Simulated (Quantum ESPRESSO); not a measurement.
## Constrained canting in MnAu

Wanted: bilinear and biquadratic couplings of MnAu from constrained non-collinear runs.

Program: Quantum ESPRESSO 7.5. Level of theory: PBE; plane waves with GBRV 1.5 PBE potentials, no spin-orbit coupling. Results are calculated unless marked as measured.

## (1) Set-up

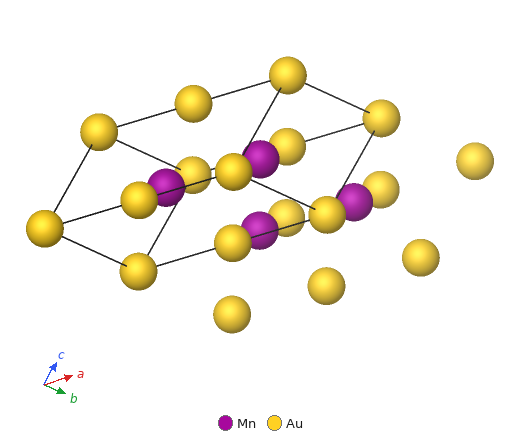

The cell as given, from a free direction (manganese purple, gold yellow). 1×2×1 cells are drawn. Some periodic images of atoms are drawn too.

Coordinates:

```cif
data_structure
_symmetry_space_group_name_H-M 'Pm-3m'
_symmetry_Int_Tables_number 221
_cell_length_a 3.2078
_cell_length_b 3.2078
_cell_length_c 3.2078
_cell_angle_alpha 90.000
_cell_angle_beta 90.000
_cell_angle_gamma 90.000
_cell_volume 33.01
loop_
_atom_site_label
_atom_site_type_symbol
_atom_site_symmetry_multiplicity
_atom_site_Wyckoff_symbol
_atom_site_fract_x
_atom_site_fract_y
_atom_site_fract_z
_atom_site_occupancy
Mn1 Mn 1 b 0.50000 0.50000 0.50000 1
Au1 Au 1 a 0.00000 0.00000 0.00000 1
```

The cell comes from Materials Project 2023-11-01, a database of computed structures, and need not be the stable phase.

## (2) The collinear order that defines the sublattices

Typed as antiferro q=(1/2,1/2,1/2) +-. The wavevector q is in fractions of the reciprocal vectors of the crystal's primitive cell, as the cells of these inputs are built from it; moments change sign between cells as cos(2π q·R).

File pw.in:

```
&CONTROL
  calculation = 'scf'
  prefix = 'pwscf'
  outdir = './tmp'
  pseudo_dir = './pseudo'
  disk_io = 'nowf'
/
&SYSTEM
  ibrav = 0
  celldm(1) = 8
  nat = 4
  ntyp = 3
  ecutwfc = 34
  ecutrho = 238
  nbnd = 35
  occupations = 'smearing'
  smearing = 'fd'
  degauss = 0.00734986
  nspin = 2
  starting_magnetization(1) = 0.2333
  starting_magnetization(2) = -0.2333
  starting_magnetization(3) = 0
/
&ELECTRONS
  conv_thr = 4d-08
  electron_maxstep = 150
  mixing_beta = 0.1
/
ATOMIC_SPECIES
Mn1    54.9380 mn_pbe_v1.5.uspp.F.UPF
Mn2    54.9380 mn_pbe_v1.5.uspp.F.UPF
Au    196.9666 au_pbe_v1.uspp.F.UPF
CELL_PARAMETERS alat
   1.5154460565895    0.0000000000000    0.0000000000000
   0.7577230282948    0.7577230282948    0.0000000000000
   0.7577230282948    0.0000000000000    0.7577230282948
ATOMIC_POSITIONS crystal
Mn1     0.7500000000    0.5000000000    0.5000000000
Mn2     0.2500000000    0.5000000000    0.5000000000
Au      0.0000000000    0.0000000000    0.0000000000
Au      0.5000000000    0.0000000000    0.0000000000
K_POINTS automatic
3 6 6 0 0 0
```

Command:

```
> OMP_NUM_THREADS=1 mpirun -n 4 pw.x -nk 4 -in pw.in > pw.out
```

The program printed:

```text
Program PWSCF v.7.5 starts

     Message from routine setup:
     using ibrav=0 with symmetry is DISCOURAGED, use correct ibrav instead

     K-points division:     npool     =       4
     Subspace diagonalization in iterative solution of the eigenvalue problem:

     G-vector sticks info
     --------------------
     sticks:   dense  smooth     PW     G-vecs:    dense   smooth      PW
     Sum        1389     793    249                27581    11935    2109

     Using Slab Decomposition

     bravais-lattice index     =            0
     lattice parameter (alat)  =       8.0000  a.u.
     unit-cell volume          =     445.4833 (a.u.)^3
     number of atoms/cell      =            4
     number of atomic types    =            3
     number of electrons       =        52.00
     number of Kohn-Sham states=           35
     kinetic-energy cutoff     =      34.0000  Ry
     charge density cutoff     =     238.0000  Ry
     scf convergence threshold =      4.0E-08
     mixing beta               =       0.1000
     number of iterations used =            8  plain     mixing
     Exchange-correlation= SLA  PW   PBE  PBE
                           (   1   4   3   4   0   0   0)

     celldm(1)=   8.000000  celldm(2)=   0.000000  celldm(3)=   0.000000
     celldm(4)=   0.000000  celldm(5)=   0.000000  celldm(6)=   0.000000

     crystal axes: (cart. coord. in units of alat)
               a(1) = (   1.515446   0.000000   0.000000 )
               a(2) = (   0.757723   0.757723   0.000000 )
               a(3) = (   0.757723   0.000000   0.757723 )

     reciprocal axes: (cart. coord. in units 2 pi/alat)
               b(1) = (  0.659872 -0.659872 -0.659872 )
               b(2) = (  0.000000  1.319743  0.000000 )
               b(3) = (  0.000000  0.000000  1.319743 )

     PseudoPot. # 1 for Mn read from file:
     mn_pbe_v1.5.uspp.F.UPF
     Pseudo is Ultrasoft + core correction, Zval = 15.0
     Generated by new atomic code, or converted to UPF format
     Using radial grid of  859 points,  6 beta functions with:
                l(1) =   0
                l(2) =   0
                l(3) =   1
                l(4) =   1
                l(5) =   2
                l(6) =   2
     Q(r) pseudized with  8 coefficients,  rinner =    0.950   0.950   0.950
                                                       0.950   0.950

     PseudoPot. # 2 for Mn read from file:
     mn_pbe_v1.5.uspp.F.UPF
     Pseudo is Ultrasoft + core correction, Zval = 15.0
     Generated by new atomic code, or converted to UPF format
     Using radial grid of  859 points,  6 beta functions with:
                l(1) =   0
                l(2) =   0
                l(3) =   1
                l(4) =   1
                l(5) =   2
                l(6) =   2
     Q(r) pseudized with  8 coefficients,  rinner =    0.950   0.950   0.950
                                                       0.950   0.950

     PseudoPot. # 3 for Au read from file:
     au_pbe_v1.uspp.F.UPF
     Pseudo is Ultrasoft + core correction, Zval = 11.0
     Generated by new atomic code, or converted to UPF format
     Using radial grid of  985 points,  7 beta functions with:
                l(1) =   0
                l(2) =   0
                l(3) =   1
                l(4) =   1
                l(5) =   2
                l(6) =   2
                l(7) =   3
     Q(r) pseudized with  6 coefficients,  rinner =    1.900   1.900   1.900
                                                       1.900   1.900   1.900
                                                       1.900

     atomic species   valence    mass     pseudopotential
     Mn1              15.00    54.93800     Mn( 1.00)
     Mn2              15.00    54.93800     Mn( 1.00)
     Au               11.00   196.96660     Au( 1.00)

     Starting magnetic structure
     atomic species   magnetization
     Mn1             0.233
     Mn2            -0.233
     Au              0.000

     48 Sym. Ops., with inversion, found (24 have fractional translation)

   Cartesian axes

     site n.     atom                  positions (alat units)
         1        Mn1    tau(   1) = (   1.8943076   0.3788615   0.3788615  )
         2        Mn2    tau(   2) = (   1.1365845   0.3788615   0.3788615  )
         3        Au     tau(   3) = (   0.0000000   0.0000000   0.0000000  )
         4        Au     tau(   4) = (   0.7577230   0.0000000   0.0000000  )

     number of k points=    10  Fermi-Dirac smearing, width (Ry)=  0.0073
                       cart. coord. in units 2pi/alat
        k(    1) = (   0.0000000   0.0000000   0.0000000), wk =   0.0092593
        k(    2) = (   0.0000000   0.0000000   0.2199572), wk =   0.0555556
        k(    3) = (   0.0000000   0.0000000   0.4399145), wk =   0.0555556
        k(    4) = (   0.0000000   0.0000000  -0.6598717), wk =   0.0277778
        k(    5) = (   0.0000000   0.2199572   0.2199572), wk =   0.1111111
        [... 5 further k-points ...]

     Dense  grid:    27581 G-vectors     FFT dimensions: (  60,  45,  45)

     Smooth grid:    11935 G-vectors     FFT dimensions: (  48,  32,  32)

     Check: negative core charge=   -0.000020
     Generating pointlists ...
     new r_m :   0.2707 (alat units)  2.1655 (a.u.) for type    1
     new r_m :   0.2707 (alat units)  2.1655 (a.u.) for type    2
     new r_m :   0.2707 (alat units)  2.1655 (a.u.) for type    3

     Initial potential from superposition of free atoms

     starting charge      50.9996, renormalised to      52.0000
     Starting wfcs are   44 randomized atomic wfcs

     Self-consistent Calculation

     iteration #  1     ecut=    34.00 Ry     beta= 0.10
     Davidson diagonalization with overlap
     ethr =  1.00E-02,  avg # of iterations =  2.1

     total energy              =    -652.52085079 Ry
     estimated scf accuracy    <       1.18208138 Ry

     total magnetization       =     0.00 Bohr mag/cell
     absolute magnetization    =     7.32 Bohr mag/cell

     iteration #  2     ecut=    34.00 Ry     beta= 0.10
     Davidson diagonalization with overlap
     ethr =  2.27E-03,  avg # of iterations =  1.0

     total energy              =    -652.24846584 Ry
     estimated scf accuracy    <       0.65350380 Ry

     total magnetization       =     0.00 Bohr mag/cell
     absolute magnetization    =     7.49 Bohr mag/cell

     iteration #  3     ecut=    34.00 Ry     beta= 0.10
     Davidson diagonalization with overlap
     ethr =  1.26E-03,  avg # of iterations =  2.0

     total energy              =    -652.39474780 Ry
     estimated scf accuracy    <       0.02275604 Ry

     total magnetization       =    -0.00 Bohr mag/cell
     absolute magnetization    =     7.92 Bohr mag/cell

     [... further iterations left out ...]

     iteration # 13     ecut=    34.00 Ry     beta= 0.10
     Davidson diagonalization with overlap
     ethr =  2.41E-08,  avg # of iterations =  2.5

     total energy              =    -652.41090515 Ry
     estimated scf accuracy    <       0.00000072 Ry

     total magnetization       =     0.00 Bohr mag/cell
     absolute magnetization    =     8.31 Bohr mag/cell

     iteration # 14     ecut=    34.00 Ry     beta= 0.10
     Davidson diagonalization with overlap
     ethr =  1.39E-09,  avg # of iterations =  3.5

     total energy              =    -652.41090176 Ry
     estimated scf accuracy    <       0.00001372 Ry

     total magnetization       =    -0.00 Bohr mag/cell
     absolute magnetization    =     8.31 Bohr mag/cell

     iteration # 15     ecut=    34.00 Ry     beta= 0.10
     Davidson diagonalization with overlap
     ethr =  1.39E-09,  avg # of iterations =  4.0

     total energy              =    -652.41090632 Ry
     estimated scf accuracy    <       0.00000010 Ry

     total magnetization       =    -0.00 Bohr mag/cell
     absolute magnetization    =     8.31 Bohr mag/cell

     iteration # 16     ecut=    34.00 Ry     beta= 0.10
     Davidson diagonalization with overlap
     ethr =  1.97E-10,  avg # of iterations =  2.0

     Magnetic moment per site  (integrated on atomic sphere of radius R)
     atom   1 (R=0.271)  charge= 13.5932  magn=  3.9124
     atom   2 (R=0.271)  charge= 13.5932  magn= -3.9124
     atom   3 (R=0.271)  charge=  9.1156  magn=  0.0000
     atom   4 (R=0.271)  charge=  9.1156  magn=  0.0000

     End of self-consistent calculation

     [... lines left out ...]
     the Fermi energy is    14.8757 ev

!    total energy              =    -652.41091231 Ry
     estimated scf accuracy    <          1.5E-09 Ry
     smearing contrib. (-TS)   =      -0.00697430 Ry
     internal energy E=F+TS    =    -652.40393801 Ry

     The total energy is F=E-TS. E is the sum of the following terms:
     one-electron contribution =    -205.85940706 Ry
     hartree contribution      =     142.42800642 Ry
     xc contribution           =    -177.75902282 Ry
     ewald contribution        =    -411.21351455 Ry

     total magnetization       =    -0.00 Bohr mag/cell
     absolute magnetization    =     8.31 Bohr mag/cell

     convergence has been achieved in  16 iterations

=------------------------------------------------------------------------------=
   JOB DONE.
=------------------------------------------------------------------------------=
```

The job ended after 17 s (4 MPI ranks of Arm Neoverse V1, shared host; peak memory 0.48 GiB).

Spin moment in the atom's sphere by atom:

| atom | spin moment in the atom's sphere (μB) |
| --- | --- |
| Mn1 | 3.91 |
| Mn2 | -3.91 |
| Au3 | 0.00 |
| Au4 | 0.00 |

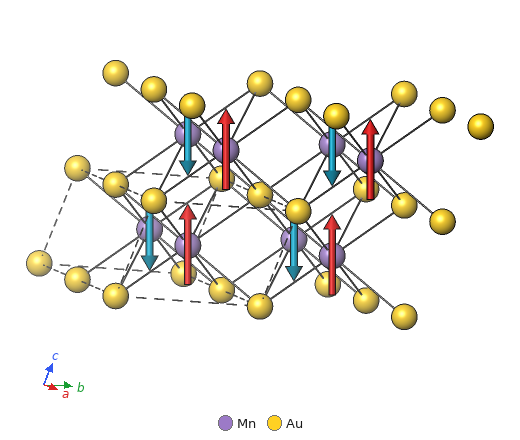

Spin moment in the atom's sphere as arrows, the longest 3.91 μB. Up and down stand for the sign. Arrows give size and sign along the axis of quantisation, drawn up and down the page. The two directions have two colours. Bonds to atoms that aren't drawn are left out. 1×2×2 cells are drawn. Some periodic images of atoms are drawn too.

Numbers from this step:

```
smearing term TS       : 0.09489 eV
magnetization          : 0 μB
absolute magnetization : 8.306 μB
final state            : antiferromagnetic
```

## (3) The parallel state in the same cell

This run has no penalty. It is needed because the penalty of the later runs acts on every atom: an induced moment is typed with its parallel value times cos(θ/2) along z and its opposed value times sin(θ/2) along x, rounded to 0.01 μB.

File pw.in:

```
&CONTROL
  calculation = 'scf'
  prefix = 'pwscf'
  outdir = './tmp'
  pseudo_dir = './pseudo'
  disk_io = 'nowf'
/
&SYSTEM
  ibrav = 0
  celldm(1) = 8
  nat = 4
  ntyp = 2
  ecutwfc = 34
  ecutrho = 238
  nbnd = 39
  occupations = 'smearing'
  smearing = 'fd'
  degauss = 0.00734986
  nspin = 2
  starting_magnetization(1) = 0.2333
  starting_magnetization(2) = 0
/
&ELECTRONS
  conv_thr = 4d-08
  electron_maxstep = 150
  mixing_beta = 0.1
/
ATOMIC_SPECIES
Mn     54.9380 mn_pbe_v1.5.uspp.F.UPF
Au    196.9666 au_pbe_v1.uspp.F.UPF
CELL_PARAMETERS alat
   1.5154460565895    0.0000000000000    0.0000000000000
   0.7577230282948    0.7577230282948    0.0000000000000
   0.7577230282948    0.0000000000000    0.7577230282948
ATOMIC_POSITIONS crystal
Mn      0.7500000000    0.5000000000    0.5000000000
Mn      0.2500000000    0.5000000000    0.5000000000
Au      0.0000000000    0.0000000000    0.0000000000
Au      0.5000000000    0.0000000000    0.0000000000
K_POINTS automatic
3 6 6 0 0 0
```

The program printed:

```text
     [... lines left out ...]
Program PWSCF v.7.5 starts
     [... lines left out ...]
     number of atoms/cell      =            4
     [... lines left out ...]
     number of electrons       =        52.00
     number of Kohn-Sham states=           39
     kinetic-energy cutoff     =      34.0000  Ry
     charge density cutoff     =     238.0000  Ry
     scf convergence threshold =      4.0E-08
     [... lines left out ...]
     48 Sym. Ops., with inversion, found
     [... lines left out ...]
     number of k points=    10  Fermi-Dirac smearing, width (Ry)=  0.0073
     [... lines left out ...]
     iteration # 14     ecut=    34.00 Ry     beta= 0.10
     [... lines left out ...]
     Magnetic moment per site  (integrated on atomic sphere of radius R)
     atom   1 (R=0.271)  charge= 13.5964  magn=  3.9075
     atom   2 (R=0.271)  charge= 13.5964  magn=  3.9075
     atom   3 (R=0.271)  charge=  9.1196  magn=  0.0885
     atom   4 (R=0.271)  charge=  9.1197  magn=  0.0884
     [... lines left out ...]
     the Fermi energy is    14.8654 ev
!    total energy              =    -652.39600087 Ry
     estimated scf accuracy    <       0.00000002 Ry
     smearing contrib. (-TS)   =      -0.00774763 Ry
     [... lines left out ...]
     total magnetization       =     8.18 Bohr mag/cell
     absolute magnetization    =     8.47 Bohr mag/cell
     convergence has been achieved in  14 iterations
```

Elapsed: 14 s, on 4 MPI ranks; peak memory 0.4 GiB; 55 s of CPU time.

Spin moment in the atom's sphere by atom:

| atom | spin moment in the atom's sphere (μB) |
| --- | --- |
| Mn1 | 3.91 |
| Mn2 | 3.91 |
| Au3 | 0.09 |
| Au4 | 0.09 |

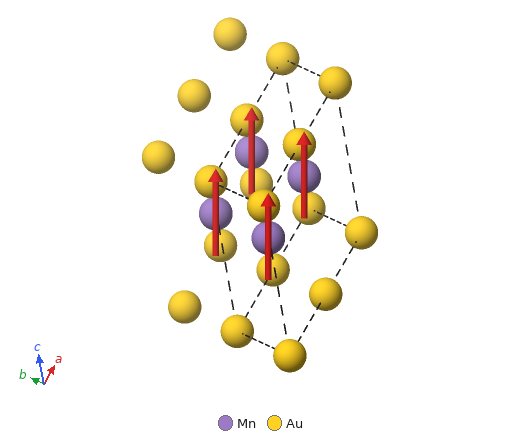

Spin moment in the atom's sphere as arrows, the longest 3.91 μB. Up and down stand for the sign. Arrows give size and sign along the axis of quantisation, drawn up and down the page. 1×2×1 cells are drawn. Some periodic images of atoms are drawn too.

Numbers from this step:

- smearing term TS: 0.1054 eV
- magnetization: 8.175 μB
- absolute magnetization: 8.466 μB
- final state: ferromagnetic

[end of part 1 of 2]

[Logs and program files are shortened in this print: banners, set-up blocks, solver, clock and traceback lines can be left out without a mark of their own.]

[Logs are printed without paths, hosts, clocks, repeated set-up lines and the standing remarks that a program may print on its own settings, such as how far it seeks lower states.]

[Hosts, paths, dates, database ids (printed as entryN), source tags and the programs' standing remarks are cut or masked in the printed files.]

[Where a cell is said to come from a database of computed structures, the database is the Materials Project.]
